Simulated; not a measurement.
Geometry relaxation, with input and output: CrAgO$_{2}$ (part 1 of 2)

- system: CrAgO$_{2}$ (R-3m, 4 atoms in the cell)
- method: DFT PBEsol, scalar-relativistic, plane waves, PAW, spin-polarised

The structure derives from an entry of the Crystallography Open Database. It belongs to a series of runs on one base structure; here: the database's cell, atoms relaxed. Figures and captions count atoms from 1; the log counts them from 0 in places.

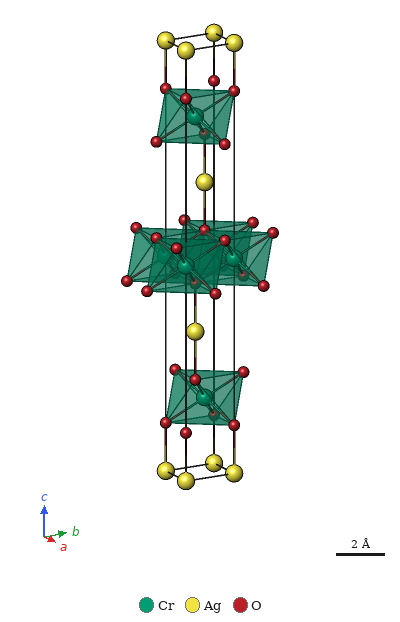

*The structure as given in the input (polyhedral view of the cell 3 times as large as that of the calculation, set on its symmetry axes, seen slightly off an axis; polyhedra are completed across the faces of the cell). An atom can appear more than once, as a periodic image.*

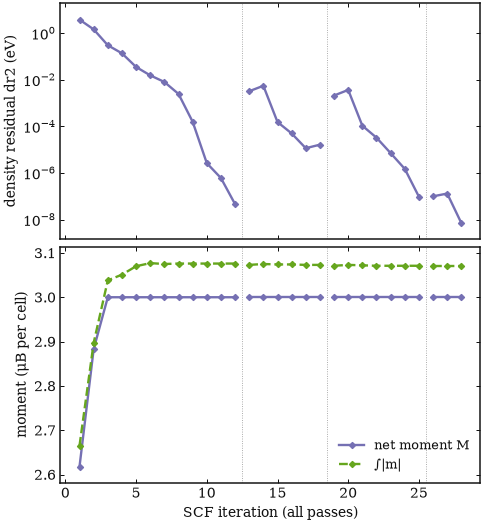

*Convergence of the self-consistent field: density residual dr2 and magnetic moment against the SCF iteration. The dotted lines part the SCF passes of the relaxation: geometry steps, rejected trials and re-solves on a re-selected basis.*

The passes take 12, 6, 7 and 3 iterations. The net moment goes from 2.6 to 3.0 μB per cell.

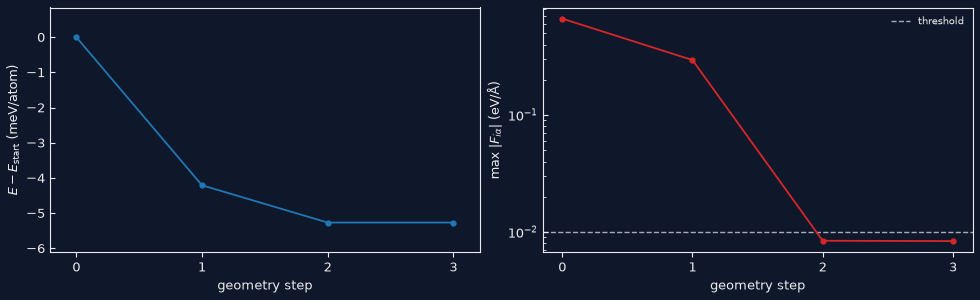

*Progress of the relaxation, step by step (the first geometry is step 0 here and step 1 in the log).*

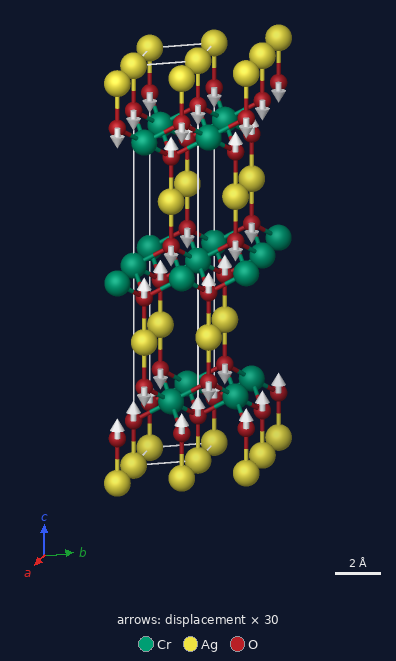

*The starting structure with the displacements as white arrows, magnified 30 times (ball-and-stick view of the cell 3 times as large as that of the calculation, set on its symmetry axes, repeated 2 × 2 × 1, seen slightly off an axis).*

After 3 geometry steps the energy has fallen by 5.3 meV per atom. The largest force component goes from 0.67 to 0.0084 eV/Å. The largest moves, 0.031 Å, are those of O3 and O4. Cr and Ag stay in place. The cell doesn't change. Among the contacts that change: Ag2–O3 2.071 → 2.103 Å, Cr1–O3 1.999 → 1.984 Å. The space group stays R-3m (No. 166). (Atoms are counted from 1 in the order of the input.)

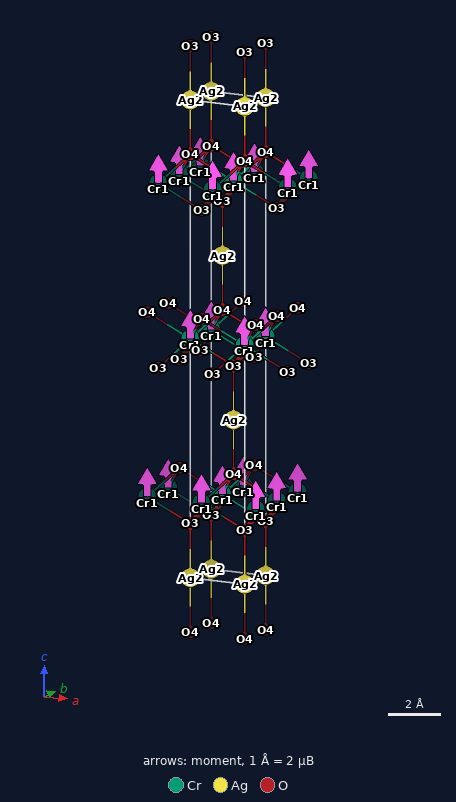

*Magnetic moments of the sites as pink arrows (ball-and-stick view of the cell 3 times as large as that of the calculation, set on its symmetry axes, seen slightly off an axis; neighbours outside the cell are drawn fainter; atoms are numbered from 1 in the order of the input); small moments hardly show. The run is collinear, so the axis drawn is arbitrary.*

Site moments: Cr1 (2.37 μB). They are counted near the atoms and needn't add up to the moment of the cell.

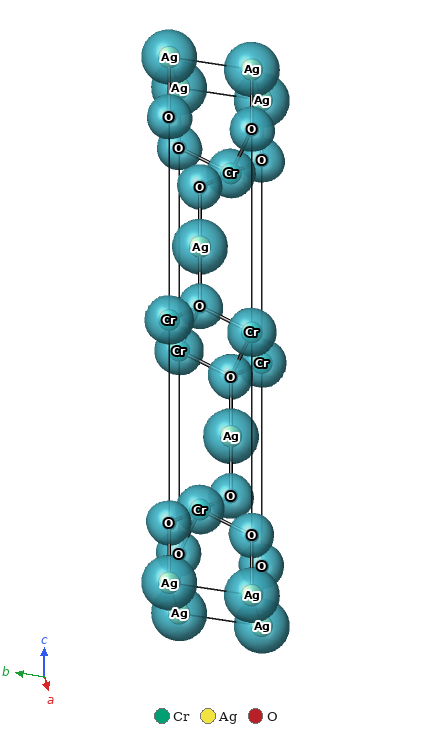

*Isosurface of the valence pseudo-density at 1 e/Å³ (cyan), seen at an oblique angle. Sticks mark near contacts. The outline is the cell set on symmetry axes.*

At this value the density breaks into separate islands; it holds about 75 % of the electrons treated as valence (semicore included). It is pinched off along the Cr–O (1.98 Å) and Ag–O (2.10 Å) contacts. On the grid the lowest density along these lines, outside the cores, is 0.62 e/Å³ (Cr–O, 1.98 Å) and 0.61 e/Å³ (Ag–O, 2.10 Å). In a PAW calculation such maps are meaningful between the atoms, not at the nuclei.

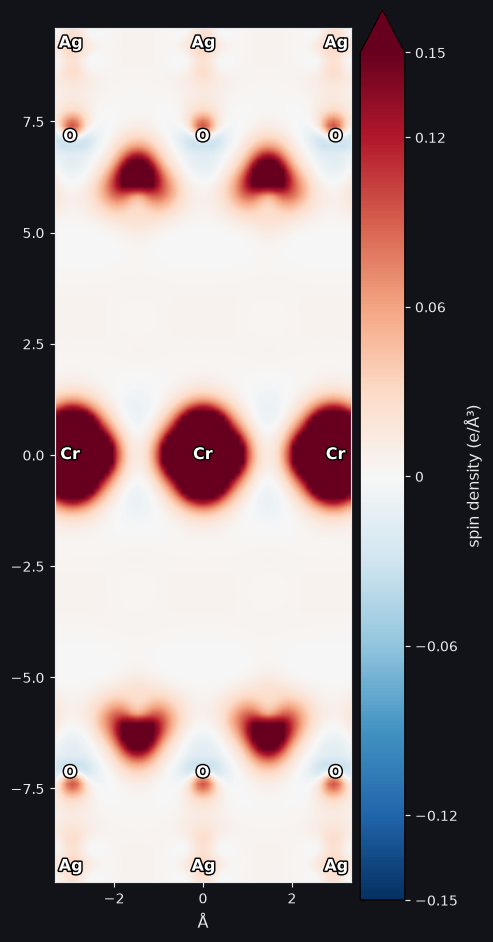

*Spin density (up minus down) on the (010) plane of the conventional cell.*

The cell of the calculation (4 atoms) carries 3.0 μB net.

These pictures come from the run below.

## Input
```yaml
crystal:
  lattice:
    - [1.4925, 0.8616952768, 6.17]
    - [-1.4925, 0.8616952768, 6.17]
    - [0.0, -1.7233905535, 6.17]
  atoms:
    - { symbol: Cr, position: [0.5, 0.5, 0.5], spin: 2.59 }
    - { symbol: Ag, position: [0.0, 0.0, 0.0] }
    - { symbol: O, position: [0.1119, 0.1119, 0.1119] }
    - { symbol: O, position: [0.8881, 0.8881, 0.8881] }
basis:
  ecutwfc: 420
kpoints:
  mp_grid: { grid: [12, 12, 12] }
hamiltonian:
  xc: pbesol
scf:
  occupations: { method: gaussian, width: 0.02 }
output:
  forces: true
  stress: true
  eigenvalues: true
  populations: true
  write_density: true
  write_potential: true
  elf: true
  volumetric_format: npy
magnetization:
  spin_polarized: true
relax:
  adjacent_minimum: "off"
  f_tol: 0.01
  max_steps: 40
```

Command:
```bash
dft run input.yaml --threads 1 --pin off --max-ram 2560MiB --backend cpu --events-out ev --progress --plain --runs-dir out
```

## Log
```
Warning: output.stress: scf.convergence.dr2_threshold = 1e-7 eV (the SCF's general default) is looser than the 4e-10 eV advised for a printed stress (1e-10 eV for each atom of the cell: 4). What an SCF threshold leaves in a stress goes as its square root, and in the free energy as the threshold itself, and one threshold admits the most on a small cell: of the crystals measured, under no hybrid functional and no lock of the moments, on runs that ended without the residual-converged pass, on stresses that held no estimate of that error, the worst erred by over 100 MPa in a component at 1e-7 eV an atom and by under 5 at 1e-10. Every solve of this run answers to scf.convergence.dr2_threshold, and the tensor of one is reported: a single SCF on the reported geometry and on this run's grids (its basis.xc_grid and basis.ecutrho_ratio typed), with scf.convergence.dr2_threshold at 4e-10 eV or tighter, prints it and tightens no other solve. Else set scf.convergence.dr2_threshold to 4e-10 eV or tighter. The threshold is an SCF's pass mark: one that does not reach it within its budget of iterations ends unconverged, or closes short of it on a stop that the run arms, and scf.convergence.dr2_threshold's page says what that costs each kind of run
basis.fft_grid_basis auto: the FFT boxes are laid along the combinations [[1, -1, 0], [0, 1, 0], [0, -1, 1]] of the cell's own vectors, 2.985, 6.406 and 2.985 Å long. The dense box has 20×45×20 points. Along the cell's own vectors, as sized, it would have 45×45×45, 5.06 times as many. Of the 12 symmetry operations that the crystal satisfies within crystal.symmetry.tolerance (time reversal apart; of a slab, those that keep its plane) the dense box along the cell's own vectors carries 12, and the one as laid loses 8 of those. basis.fft_grid_basis: typed keeps the cell's own vectors: state it where this run's energies or levels are differenced outside the engine with another run's, or held beside a run that keeps those vectors. Those combinations have planes normal to reciprocal vector 3, as the cell's own vectors have. Each planar average written beside output.write_density, output.write_potential has a row for each plane of the box: 20. The volumetric files lie along those combinations, not along the cell's own vectors: a cube or XSF file states them, and fields.json those of NumPy files.
Engine: dft, x86_64-unknown-linux-gnu
Pseudopotentials: kind: paw
Pseudopotential: Cr, paw, valence charge 14, recommended cutoff 420 eV (normal), Cr.paw
Pseudopotential: Ag, paw, valence charge 19, recommended cutoff 420 eV (normal), Ag.paw
Pseudopotential: O, paw, valence charge 6, recommended cutoff 420 eV (normal), O.paw
Functional definition: PBEsol
  exchange = pbesol_x
  correlation = pbesol_c
Crystal: 4 atoms, lattice volume = 47.611 Å³
Basis set: ecut = 420 eV, 915 PW (Γ), FFT grids on a1−a2, a2, −a2+a3, exchange–correlation on 40×90×40 points (8 copies of the dense FFT grid, shifted against one another)
Bands: 29, of which v1, the nominal top of the filled ones, is band 23 counted from 1 (22 counted from 0)
Symmetry: 12 space group operations
Space group: R-3m (ITA 166), of the structure as read, at distance tolerance 3.6e-5 Å
Magnetic group: BNS 166.97 (UNI 1327), of the structure as read, at distance tolerance 3.6e-5 Å
k-points: 189 of 1728
Non-local potential: Cr, projectors of the file, l = 0: 3, l = 1: 2, l = 2: 3, l = 3: 1
Non-local potential: Ag, projectors of the file, l = 0: 3, l = 1: 2, l = 2: 2, l = 3: 1
Non-local potential: O, projectors of the file, l = 0: 2, l = 1: 2, l = 2: 1
PAW form: soft (Blöchl's): semilocal exchange-correlation on the pseudo side does not see the compensation charge
PAW frozen core: Cr, regenerated for the run's functional, and the local potential with it (the file was generated under x = pbe(κ = 0.804, μ = 0.2195149727645171), c = pbe(β = 0.06672455060314922))
PAW frozen core: Ag, regenerated for the run's functional, and the local potential with it (the file was generated under x = pbe(κ = 0.804, μ = 0.2195149727645171), c = pbe(β = 0.06672455060314922))
PAW frozen core: O, regenerated for the run's functional, and the local potential with it (the file was generated under x = pbe(κ = 0.804, μ = 0.2195149727645171), c = pbe(β = 0.06672455060314922))
PAW one-centre angular grid: Cr, 590 points (default); XC on 64 Gauss nodes
PAW one-centre angular grid: Ag, 590 points (default); XC on 64 Gauss nodes
PAW one-centre angular grid: O, 110 points (default); XC on 64 Gauss nodes
Initial density: superposition of atomic densities (chi_scale 0.1, normalization cell, long waves kept (reshape's long-wave potential 0.55 eV rms))
Starting moments: Σ|m| = 2.59 μB on 1 of 4 sites
Initial wavefunctions: pseudopotential atomic-orbital guess
Functional: x = pbesol(κ = 0.804, μ = 0.12345679012345678), c = pbesol(β = 0.046)
```

The PBEsol relaxation behind this (4 atoms in its input) took 4.6 min of wall time on one thread of Intel Xeon at 2.5 GHz (Skylake/Cascade Lake), with a peak memory of 0.68 GiB. The host was shared, and the program was a development build.
